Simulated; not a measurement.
# LiBr (Fm-3m): vibrational entropy S against temperature, fitted and tested on a withheld row

System: LiBr (Fm-3m), 1 Li and 1 Br in the cell. Cell as run: a = 3.755, b = 3.755, c = 3.755 Å, angles 60.0, 60.0, 60.0°, 2 atoms. From the study “LiBr (Fm-3m): phonons and vibrational spectra”.

Method: DFT LDA, scalar-relativistic, plane waves, PAW; PAW set soft_1. Settings shared by all rows: cutoff 420 eV, 8×8×8 k-mesh, 4×4×4 q-mesh, fixed occupations, PAW set soft 1. Without the field, the optical modes at Γ form one degenerate level at 196 cm⁻¹. With the macroscopic field of the longitudinal modes the top of the zone-centre spectrum lies at 347 cm⁻¹, against 196 cm⁻¹ without it. These are harmonic frequencies at zero temperature: anharmonic shifts, linewidths and thermal expansion are left out.

Harmonic thermodynamic functions per atom, from the density of states. Interpolated from a 4×4×4 q mesh.

Computed values, one withheld:

```tsv
temperature (K)	vibrational entropy S (J/mol-atom/K)
0	0.00
50	4.17
100	12.49
200	25.80
300	34.99
400	41.83
500	?
600	51.69
700	55.48
800	58.78
900	61.69
1000	64.30
```

Fit the rows given and predict the vibrational entropy S at temperature = 500 K.

**Law.** At high temperature the harmonic entropy is S = 3R [ln(T/θ₀) + 1] + b/T², with kθ₀ the geometric mean of ħω, so S − 3R ln T is a straight line in 1/T² (3R = 24.943 J/(mol K), T in K). Only rows from 300 K up are used. In symbols, S − 3R ln T = c0 + c1 (10⁴/T²), with vibrational entropy S in J/mol-atom/K.

**Fit.** Least squares on 7 rows: the means are 0.0371096 for 10⁴/T² and -107.806 for S − 3R ln T; the sums about the means are Sxx = 0.00829651 and Sxy = 0.0592106. So c1 = Sxy/Sxx = 7.1368 and c0 = -107.806 − c1 × 0.0371096 = -108.071.

```tsv
temperature (K)	10⁴/T²	S − 3R ln T	computed	fit	computed − fit
300	0.11111	-107.2817	34.99	34.994	-0.004
400	0.0625	-107.6175	41.83	41.823	0.007
600	0.027778	-107.8712	51.69	51.688	0.002
700	0.020408	-107.9262	55.48	55.481	-0.001
800	0.015625	-107.9569	58.78	58.777	0.003
900	0.012346	-107.9849	61.69	61.692	-0.002
1000	0.01	-108.0029	64.30	64.303	-0.003
```

The intercept is 3R (1 − ln θ₀), so θ₀ = exp(1 − c0/3R) = 207 K, or 144 cm⁻¹.

**Prediction.** At temperature = 500 K, 10⁴/T² = 0.04, the fit gives S − 3R ln T = -107.7855, so the law predicts 47.228 J/mol-atom/K. The computed value is 47.23 J/mol-atom/K, within one unit of its last digit of the prediction. The row lies between fitted rows, so this is an interpolation.

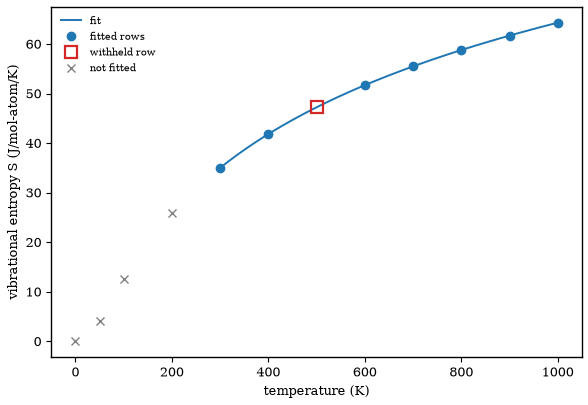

The rows, the fitted law and the withheld row.

Cost of the run (DFPT phonons, LDA, LiBr, 2 atoms, k-mesh 8×8×8, cutoff 420 eV, q-mesh 4×4×4): 40 s of wall time on 4 threads of Arm Neoverse V1, shared host.

[Logs are printed without paths, hosts, clocks, repeated set-up lines and the standing remarks that a program may print on its own settings, such as how far it seeks lower states.]

[Hosts, paths, dates, database ids (printed as entryN), source tags and the programs' standing remarks are cut or masked in the printed files.]
